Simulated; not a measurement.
## The antisite Cd_S in CdS (F-43m) at charge +1

Wanted: the geometry of Cd_S at charge +1 in CdS (F-43m), and the states that it brings. We take a cell of 54 host atoms with 1 S taken out and 1 Cd put in.

Calculated with an electronic-structure code; plane-wave PAW DFT, r2SCAN and PBEsol; relaxation and single points of a defect supercell at fixed charge in a uniform background.

**1. Set-up**

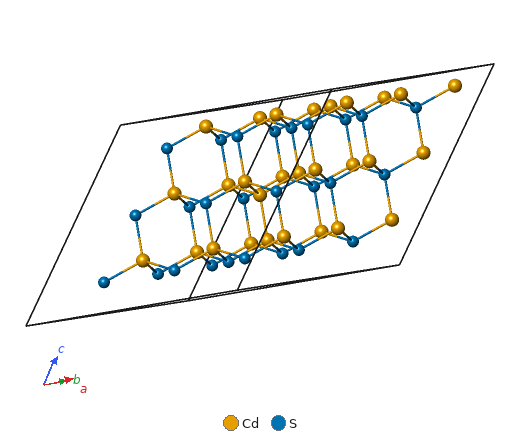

The starting structure, seen from a free direction (cadmium orange, sulfur blue).

The cell holds 54 atoms: 28 Cd and 26 S. Cell: a = 12.471 Å, b = 12.471 Å, c = 12.471 Å, α = 60.0°, β = 60.0°, γ = 60.0°. It derives from CdS (space group F-43m). Nearest the centre at fractional (0.250, 0.583, 0.583): Cd10 at 0.00 Å, Cd35 at 2.55 Å, Cd17 at 2.55 Å, Cd29 at 2.55 Å, Cd33 at 2.55 Å, S12 at 4.16 Å, S16 at 4.16 Å, S26 at 4.16 Å. The cell carries charge +1.

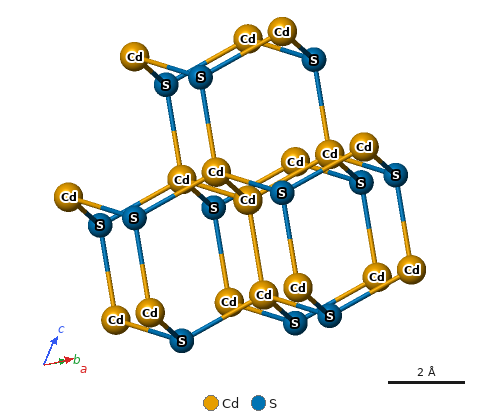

The atoms within 5 Å of the centre.

The host's dielectric constants go in as inputs: 6.49 for the electrons alone, 10.34 with the ions, computed on the host (DFPT, PBEsol, on the r2SCAN cell), and a cell off the functional's own equilibrium shifts the ionic part.

The cell's shortest repeat is 12.5 Å.

The run is spin-polarised, with the moment locked to 1 μB.

**2. Relaxation, r2SCAN**

Each atom starts 0.05 Å or so off its site in a random direction: a symmetric start keeps its symmetry, and would miss off-centre moves and Jahn–Teller distortions. Forces are taken at one point at (¼, ¼, ¼). The cell holds 1 electron fewer than the neutral one, with a uniform background that keeps it neutral on the whole. The electron count is odd, so at least one spin is unpaired; this run locks the moment at 1 μB.

File qp1_M1.relax/input.yaml:

```yaml
crystal:
  lattice:
    - [0.0, 8.81802968, 8.81802968]
    - [8.81802968, 0.0, 8.81802968]
    - [8.81802968, 8.81802968, 0.0]
  atoms:
    - { symbol: Cd, position: [0.0, 0.0, 0.0] }
    - { symbol: S, position: [0.25, 0.25, 0.25] }
    - { symbol: Cd, position: [0.0, 0.0, 0.33333333] }
    - { symbol: S, position: [0.25, 0.25, 0.58333333] }
    - { symbol: Cd, position: [0.0, 0.0, 0.66666667] }
    - { symbol: S, position: [0.25, 0.25, 0.91666667] }
    - { symbol: Cd, position: [0.0, 0.33333333, 0.0] }
    - { symbol: S, position: [0.25, 0.58333333, 0.25] }
    - { symbol: Cd, position: [0.0, 0.33333333, 0.33333333] }
    - { symbol: Cd, position: [0.25, 0.58333333, 0.58333333] }
    - { symbol: Cd, position: [0.0, 0.33333333, 0.66666667] }
    - { symbol: S, position: [0.25, 0.58333333, 0.91666667] }
    - { symbol: Cd, position: [0.0, 0.66666667, 0.0] }
    - { symbol: S, position: [0.25, 0.91666667, 0.25] }
    - { symbol: Cd, position: [0.0, 0.66666667, 0.33333333] }
    - { symbol: S, position: [0.25, 0.91666667, 0.58333333] }
    - { symbol: Cd, position: [0.0, 0.66666667, 0.66666667] }
    - { symbol: S, position: [0.25, 0.91666667, 0.91666667] }
    - { symbol: Cd, position: [0.33333333, 0.0, 0.0] }
    - { symbol: S, position: [0.58333333, 0.25, 0.25] }
    - { symbol: Cd, position: [0.33333333, 0.0, 0.33333333] }
    - { symbol: S, position: [0.58333333, 0.25, 0.58333333] }
    - { symbol: Cd, position: [0.33333333, 0.0, 0.66666667] }
    - { symbol: S, position: [0.58333333, 0.25, 0.91666667] }
    - { symbol: Cd, position: [0.33333333, 0.33333333, 0.0] }
    - { symbol: S, position: [0.58333333, 0.58333333, 0.25] }
    - { symbol: Cd, position: [0.33333333, 0.33333333, 0.33333333] }
    - { symbol: S, position: [0.58333333, 0.58333333, 0.58333333] }
    - { symbol: Cd, position: [0.33333333, 0.33333333, 0.66666667] }
    - { symbol: S, position: [0.58333333, 0.58333333, 0.91666667] }
    - { symbol: Cd, position: [0.33333333, 0.66666667, 0.0] }
    - { symbol: S, position: [0.58333333, 0.91666667, 0.25] }
    - { symbol: Cd, position: [0.33333333, 0.66666667, 0.33333333] }
    - { symbol: S, position: [0.58333333, 0.91666667, 0.58333333] }
    - { symbol: Cd, position: [0.33333333, 0.66666667, 0.66666667] }
    - { symbol: S, position: [0.58333333, 0.91666667, 0.91666667] }
    - { symbol: Cd, position: [0.66666667, 0.0, 0.0] }
    - { symbol: S, position: [0.91666667, 0.25, 0.25] }
    - { symbol: Cd, position: [0.66666667, 0.0, 0.33333333] }
    - { symbol: S, position: [0.91666667, 0.25, 0.58333333] }
    - { symbol: Cd, position: [0.66666667, 0.0, 0.66666667] }
    - { symbol: S, position: [0.91666667, 0.25, 0.91666667] }
    - { symbol: Cd, position: [0.66666667, 0.33333333, 0.0] }
    - { symbol: S, position: [0.91666667, 0.58333333, 0.25] }
    - { symbol: Cd, position: [0.66666667, 0.33333333, 0.33333333] }
    - { symbol: S, position: [0.91666667, 0.58333333, 0.58333333] }
    - { symbol: Cd, position: [0.66666667, 0.33333333, 0.66666667] }
    - { symbol: S, position: [0.91666667, 0.58333333, 0.91666667] }
    - { symbol: Cd, position: [0.66666667, 0.66666667, 0.0] }
    - { symbol: S, position: [0.91666667, 0.91666667, 0.25] }
    - { symbol: Cd, position: [0.66666667, 0.66666667, 0.33333333] }
    - { symbol: S, position: [0.91666667, 0.91666667, 0.58333333] }
    - { symbol: Cd, position: [0.66666667, 0.66666667, 0.66666667] }
    - { symbol: S, position: [0.91666667, 0.91666667, 0.91666667] }
  host:
    repeats: [3, 3, 3]
    atoms:
      - { symbol: Cd, position: [0.0, 0.0, 0.0] }
      - { symbol: S, position: [0.75, 0.75, 0.75] }
total_charge: 1
basis:
  ecutwfc: 500
  xc_grid: 2
hamiltonian:
  xc: r2scan
  pseudopotentials: { kind: paw, paw: { folder: soft_1 } }
kpoints:
  mp_grid: { grid: [1, 1, 1], shift: [0.25, 0.25, 0.25] }
magnetization:
  spin_polarized: true
  initial_magnetization: 1
  spin_locking: { lock_magnetization: hard }
scf:
  occupations: { method: fixed }
  max_iter: 60
output:
  forces: true
  charged_corrections:
    epsilon: 6.49
    static_epsilon: 10.34
    defect_position: [0.25, 0.583333, 0.583333]
relax:
  f_tol: 0.02
  max_steps: 80
  random_displacement: { amplitude: 0.05, seed: 1306 }
checkpoint:
  write: "../qp1_M1.relax.run"
  compress: false
  write_wavefunctions: true
  write_every: 100000
```

Command:

```
> dft run input.yaml --threads 32 --pin off --max-ram 56524MiB --backend cuda --events-out ev --progress --plain --runs-dir out --max-vram 78GiB
```

The program printed:

```text
Warning: This run holds its total moment fixed (magnetization.spin_locking.lock_magnetization: hard) and mixes its density by anderson or broyden (scf.mixing.algorithm, typed or taken by auto). Slabs  [...]
Engine: dft, aarch64-unknown-linux-gnu
[...]
Pseudopotential: Cd, paw, valence charge 20, recommended cutoff 500 eV (meta_gga), soft_1/Cd.paw
Pseudopotential: S, paw, valence charge 6, recommended cutoff 500 eV (meta_gga), soft_1/S.paw
Functional definition: r2SCAN
[...]
Crystal: 54 atoms, lattice volume = 1371.338 Å³
Basis set: ecut = 500 eV, 34717 PW (Γ), exchange–correlation on 192×192×192 points (8 copies of the dense FFT grid, shifted against one another)
Bands: 430, of which v1, the nominal top of the filled ones, is band 358 counted from 1 (357 counted from 0)
[...]
k-points: 1
[...]
SCF 1 converged in 11 iterations: F = -255106.469889 eV  dr2 = 3.62e-6
[...]
relax step   1: F+E_penalty+E_count = -255106.46988946 eV  Δ(F+E_penalty+E_count) = +0.000e0 eV  max|allowed force component| = 1.633e0 eV/Å  Δτ_max = 0.0000 Å  (11 SCF iters, dr2 threshold 1.00e-5 eV [...]
[...]
SCF 2 converged in 8 iterations: F = -255107.757409 eV  dr2 = 3.19e-5
[...]
SCF 5 converged in 10 iterations: F = -255108.024696 eV  dr2 = 3.18e-8
relax step   5: F+E_penalty+E_count = -255108.02469633 eV  Δ(F+E_penalty+E_count) = -2.722e-3 eV  max|allowed force component| = 1.596e-2 eV/Å  Δτ_max = 0.0271 Å  (10 SCF iters, accepted)
[...]
SCF 6 converged in 2 iterations: F = -255108.024696 eV  dr2 = 1.95e-8
[...]
SCF converged after 2 iterations
[...]
--- Relaxed structure (5 steps of the walk, 5 accepted, 0 SCFs on fresh bases) ---
[...]
```

Run time: 9.5 s. Hardware: 1 × NVIDIA GB200 with 32 threads of Arm Neoverse V2, shared host; peak memory 3.3 GiB.

The steps of the relaxation:

```csv
step,energy less that of the first step (eV),largest force component (eV/Å)
1,0.0000,1.6328
2,-1.2875,0.5047
3,-1.5372,0.1039
4,-1.5521,0.0317
5,-1.5548,0.0160
```

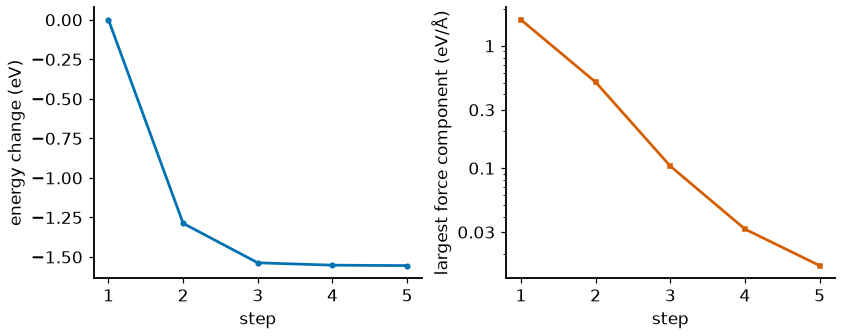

Energy and largest force along the relaxation.

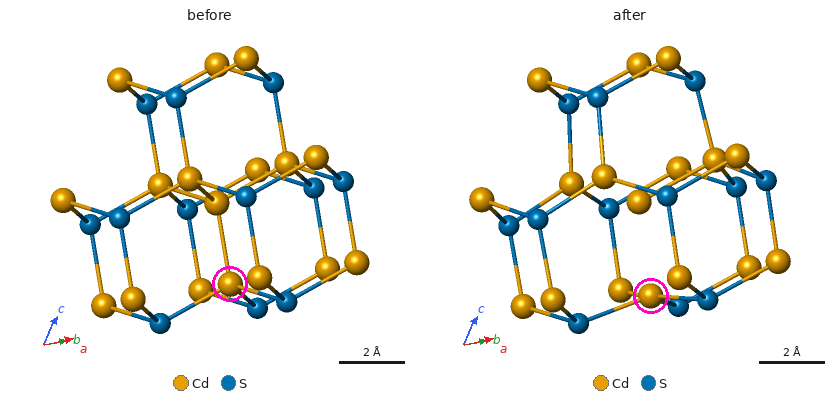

Before and after: the atoms that start within 5 Å of the centre. Cd33, which moves most, is ringed if it is among them.

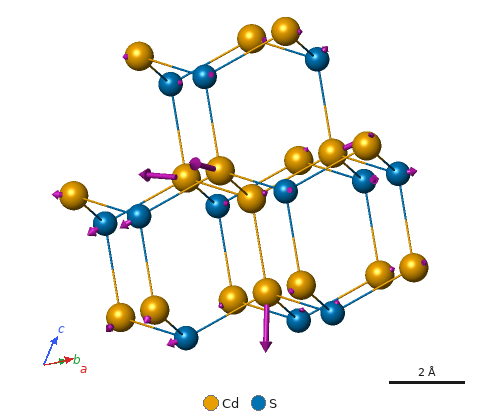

Displacements in the relaxation from the typed sites near the centre, exaggerated, the mean shift taken out; the longest in the cell stands for 0.39 Å.

The atoms that moved most (Å, from the sites as typed, ahead of the random displacement, the mean shift of all atoms taken out):

```csv
atom,dx,dy,dz,length
Cd33,-0.250,-0.252,0.158,0.389
Cd29,-0.233,0.126,-0.251,0.365
Cd17,0.119,-0.232,-0.244,0.357
Cd35,0.140,0.140,0.171,0.261
S46,-0.073,-0.052,-0.055,0.105
S4,-0.052,-0.071,-0.055,0.104
S8,-0.045,-0.047,-0.063,0.091
Cd11,-0.024,-0.023,-0.079,0.086
```

The largest force component ends at 0.0160 eV/Å, within the tolerance of 0.02 eV/Å. The energy fell by 1.55 eV, counted from the randomly displaced start.

Neighbours of Cd10 at the end:

```csv
atom,distance (Å)
Cd35,2.758
Cd17,2.915
Cd29,2.916
Cd33,2.941
S22,4.128
S26,4.134
S52,4.138
S14,4.140
S6,4.144
S48,4.146
S12,4.177
S28,4.197
```

**3. Levels and charges at this geometry**

The relaxed structure is kept and the sampling changed to a 2×2×2 shifted mesh. This run also reports how far each state near the gap is spread, and the spin density at the nuclei.

The sampling is now a 2×2×2 shifted mesh.

File qp1_M1.point/input.yaml:

```yaml
crystal:
  checkpoint: "../qp1_M1.relax.run"
  host: checkpoint
total_charge: 1
basis:
  ecutwfc: 500
  xc_grid: 2
hamiltonian:
  xc: r2scan
  pseudopotentials: { kind: paw, paw: { folder: soft_1 } }
kpoints:
  mp_grid: { grid: [2, 2, 2], shift: [0.5, 0.5, 0.5] }
magnetization:
  spin_polarized: true
  initial_magnetization: 1
  spin_locking: { lock_magnetization: hard }
scf:
  occupations: { method: fermi_dirac, width: 0.01 }
  max_iter: 60
output:
  forces: true
  eigenvalues: true
  charged_corrections:
    epsilon: 6.49
    static_epsilon: 10.34
    defect_position: [0.25, 0.583333, 0.583333]
  eigenstates: { localisation: true }
  populations: true
  efg: {}
  band_densities: [{ bands: [v1, v1] }, { bands: [c1, c1] }]
  write_density: true
  write_potential: true
  volumetric_format: npy
checkpoint:
  read: "../qp1_M1.relax.run"
  write: "../qp1_M1.point.run"
  compress: false
  write_wavefunctions: false
  write_every: 100000
```

The program printed:

```text
[...]
crystal.checkpoint: the structure is that of <dir>, a `relax` run, at its step 5: its result, under r2scan at a charge of 1 e; 54 atoms read, 0 with a starting moment; crystal.structure_sha256 for thi [...]
Cd: output.efg is read without spin–orbit coupling, which moves field gradients at and beside such atoms by some per cent and up to a factor of two; PAW files take it under magnetization.noncollinear  [...]
[...]
Crystal: 54 atoms, lattice volume = 1371.338 Å³
Basis set: ecut = 500 eV, 34717 PW (Γ), exchange–correlation on 192×192×192 points (8 copies of the dense FFT grid, shifted against one another)
[...]
k-points: 4 of 8 (time reversal used)
[...]
SCF iter   1: F=—  HF=-255109.311938 eV  |F-HF|=—  |Δ(HF+E_count)|=         —  Δρ=7.81e-4 (↑7.81e-4 ↓7.41e-4)  dr2=5.88e-2  dr2_τ=3.88e-4  dr2_m=4.20e-4  M=1.000 μB ∫|m|=1.069 μB  β_m=1.20  ethr=8.97e [...]
[...]
SCF 1 converged in 13 iterations: F = -255109.312297 eV  dr2 = 1.39e-8
[...]
SCF converged after 13 iterations
[...]
--- Löwdin populations: 54 sites ---
[...]
spilling = 0.007476 (of n_electrons = 715.000000)
--- Band densities, each state counted as filled ---
[...]
```

The job ended after 12 s (1 × NVIDIA GB200 with 32 threads; peak memory 3.9 GiB; 2.7 min of CPU time).

Under r2SCAN at a 2×2×2 shifted mesh the largest force component on this structure is 0.07 eV/Å.

States next to the filling edge at the first k-point, on the run's own zero (eigenstates.tsv). The participation number counts the atoms that a state is spread over, of 54; bands count from 0.

```csv
spin,band,energy (eV),occupation,participation,largest share on,share
down,351,5.887,1.00,34.9,S48,0.04
down,352,6.038,1.00,35.9,Cd10,0.09
down,353,6.047,1.00,35.1,S28,0.05
down,354,6.048,1.00,35.0,S42,0.05
down,355,6.374,1.00,31.3,S24,0.05
down,356,6.375,1.00,31.2,S24,0.05
down,357,8.474,0.00,44.5,Cd10,0.06
down,358,8.973,0.00,12.1,Cd10,0.19
down,359,9.063,0.00,8.0,Cd10,0.26
down,360,9.076,0.00,7.6,Cd10,0.26
down,361,9.790,0.00,48.9,Cd31,0.03
up,352,5.998,1.00,41.3,Cd10,0.05
up,353,6.035,1.00,35.5,S36,0.04
up,354,6.036,1.00,35.3,S42,0.05
up,355,6.364,1.00,31.4,S24,0.05
up,356,6.365,1.00,31.3,S54,0.05
up,357,8.173,1.00,10.1,Cd10,0.22
up,358,8.663,0.00,43.9,Cd10,0.07
up,359,8.932,0.00,7.4,Cd10,0.27
up,360,8.939,0.00,7.3,Cd10,0.27
up,361,9.753,0.00,50.4,Cd23,0.03
up,362,9.969,0.00,46.1,Cd41,0.04
```

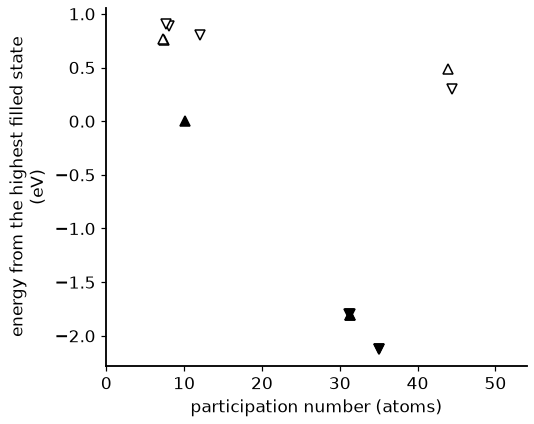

States next to the filling edge at the first k-point: energy against spread. Filled marks are occupied, open marks empty; triangles up and down are the spins.

Under r2SCAN at the first k-point of a 2×2×2 shifted mesh, the highest filled state is spin up, spread over 10 of 54 atoms, and the lowest empty one, 0.30 eV above it, is spin down, spread over 44 of 54 atoms.

The largest moments in the atoms' spheres: Cd10 0.07, Cd35 0.06, S28 0.03, S16 0.03, S12 0.03, S46 0.02 μB.

Contact couplings A = (2/3) μ0 ge μB gN μN ρs / (2S h), for each element's most abundant magnetic isotope:

```csv
atom,isotope,distance from the centre (Å),contact spin density (e/Å³),A (MHz)
Cd35,111Cd,2.81,13.9,-1966.6
Cd17,111Cd,2.89,2.59,-365.4
Cd29,111Cd,2.90,2.38,-336.2
Cd53,111Cd,6.40,1.17,-165.7
Cd10,111Cd,0.06,-1.16,164.1
Cd23,111Cd,6.40,1.15,-162.2
Cd33,111Cd,2.92,1.14,-161.4
Cd31,111Cd,6.41,1.01,-142.9
Cd49,111Cd,6.40,0.372,-52.5
Cd19,111Cd,6.40,0.361,-50.9
```

**4. Single point, PBEsol**

PBEsol on the same structure is run to see how far the result rests on the functional, though not on the errors that semilocal functionals share.

File qp1_M1.pbesol/input.yaml:

```yaml
crystal:
  checkpoint: "../qp1_M1.relax.run"
  host: checkpoint
total_charge: 1
basis:
  ecutwfc: 420
  xc_grid: 2
hamiltonian:
  xc: pbesol
  pseudopotentials: { kind: paw, paw: { folder: soft_1 }, xc_functional: pbe }
kpoints:
  mp_grid: { grid: [2, 2, 2], shift: [0.5, 0.5, 0.5] }
magnetization:
  spin_polarized: true
  initial_magnetization: 1
  spin_locking: { lock_magnetization: hard }
scf:
  occupations: { method: fermi_dirac, width: 0.01 }
  max_iter: 60
output:
  forces: true
  eigenvalues: true
  charged_corrections:
    epsilon: 6.49
    static_epsilon: 10.34
    defect_position: [0.25, 0.583333, 0.583333]
checkpoint:
  write: "../qp1_M1.pbesol.run"
  compress: false
  write_wavefunctions: false
  write_every: 100000
```

The program printed:

```text
[...]
Crystal: 54 atoms, lattice volume = 1371.338 Å³
Basis set: ecut = 420 eV, 26813 PW (Γ), exchange–correlation on 180×180×180 points (8 copies of the dense FFT grid, shifted against one another)
Bands: 430, of which v1, the nominal top of the filled ones, is band 358 counted from 1 (357 counted from 0)
[...]
spin=Collinear: Resta preconditioning applied to the charge; magnetization (m = ρ↑ − ρ↓) channel mixes plain (no charge-response kernel on spin).
SCF iter   2: F=—  HF=-252201.876727 eV  |F-HF|=—  |Δ(HF+E_count)|=    1.75e0  Δρ=9.28e-3 (↑8.86e-3 ↓9.28e-3)  dr2=4.44e0  dr2_m=1.07e-2  M=1.000 μB ∫|m|=1.005 μB  β_m=0.55  ethr=1.41e-3  ⟨swp⟩=2.5  H [...]
[...]
SCF iter   5: F=—  HF=-252201.108545 eV  |F-HF|=—  |Δ(HF+E_count)|=   1.74e-2  Δρ=2.22e-4 (↑2.22e-4 ↓2.14e-4)  dr2=3.38e-3  dr2_m=1.28e-5  M=1.000 μB ∫|m|=1.024 μB  β_m=0.90  ethr=3.75e-6  ⟨swp⟩=2.0   [...]
SCF iter   6: F=—  HF=-252201.107509 eV  |F-HF|=—  |Δ(HF+E_count)|=   1.04e-3  Δρ=9.34e-5 (↑9.34e-5 ↓8.04e-5)  dr2=6.73e-4  dr2_m=6.35e-6  M=1.000 μB ∫|m|=1.024 μB  β_m=0.86  ethr=4.73e-7  ⟨swp⟩=2.0   [...]
[...]
SCF 1 converged in 10 iterations: F = -252201.118146 eV  dr2 = 6.97e-8
[...]
SCF converged after 10 iterations
[...]
```

It took 4.7 s on 1 × NVIDIA GB200 with 32 threads; peak memory 1.5 GiB.

Under PBEsol at a 2×2×2 shifted mesh the largest force component on this structure is 0.22 eV/Å, so it isn't at rest in these settings.

The largest moments in the atoms' spheres: Cd10 0.06, Cd35 0.03, Cd17 0.02, Cd29 0.02, S28 0.02, S16 0.02 μB.

From the caveats of place-levels on the r2SCAN run of this state at a 2×2×2 shifted mesh, each cut to its opening words:

- charge +1 (1 μB): it parts from the run at its places by a charge that spreads by about 1.8 Å along one vector (1.8 Å or more is wide), by the spins about the atoms, where the [...]
- charge +1 (1 μB): its alignment with the host at atomic sites is doubtful: the mean over the far sites moves by -0.0553 eV from their farther parts to their nearer, more than [...]
- charge +1 (1 μB): flagged: stability check not made

**5. What came out**

* charge: +1
* total moment: 1.00 μB, locked in the input
* energy gained in the first finished relaxation of this state as set up: 1.55 eV, from the randomly displaced start
* largest displacement from the ideal sites (r2SCAN): 0.39 Å
* neighbours of Cd10 (r2SCAN): Cd 2.76, Cd 2.91, Cd 2.92, Cd 2.94, S 4.13, S 4.13, S 4.14, S 4.14, S 4.14, S 4.15, S 4.18 Å
* move of Cd10 off its site: 0.05 Å
* highest filled state at the first k-point: spin up, spread over 10 of 54 atoms
* lowest empty state at the first k-point: 0.30 eV above it, spin down, spread over 44 of 54 atoms

What this shows: At charge +1 the cell relaxes by 1.55 eV from its start (a figure that depends in part on that start) in its first finished relaxation; after the last one (r2SCAN) atoms stand up to 0.39 Å from the ideal sites; at the first k-point the highest filled state is spread over 10 of 54 atoms and the lowest empty one lies 0.30 eV above it. place-levels (r2SCAN) holds charge +1 at 1 μB, and puts (+2/+1) at 1.49 eV and (+1/0) at 1.60 eV (with band filling) above the valence top, with a gap of 1.54 eV. The energy fell by 1.555 eV from the randomly displaced start; against the sites as typed, Cd33 ends farthest off, by 0.39 Å, once the mean shift is taken out. Against a neutral run at the same places, place-levels reads the difference in charge as wide (1.85 Å where it is widest against the cell, wide from 1.76 Å); the carrier so read can be that of either run. What this leaves open: r2SCAN makes the gap too small and tends to spread out bound carriers; spin–orbit coupling, which can matter with heavy atoms, is left out.

[Logs are printed without paths, hosts, clocks, repeated set-up lines and the standing remarks that a program may print on its own settings, such as how far it seeks lower states.]

[Hosts, paths, dates, database ids (printed as entryN), source tags and the programs' standing remarks are cut or masked in the printed files.]

[A defect's name tells the site on which it was built; relaxed atoms can leave that site.]

[For some hosts the program warned that the k-mesh of the response run may be too coarse for force constants and the static dielectric constant; such warnings are not shown here.]
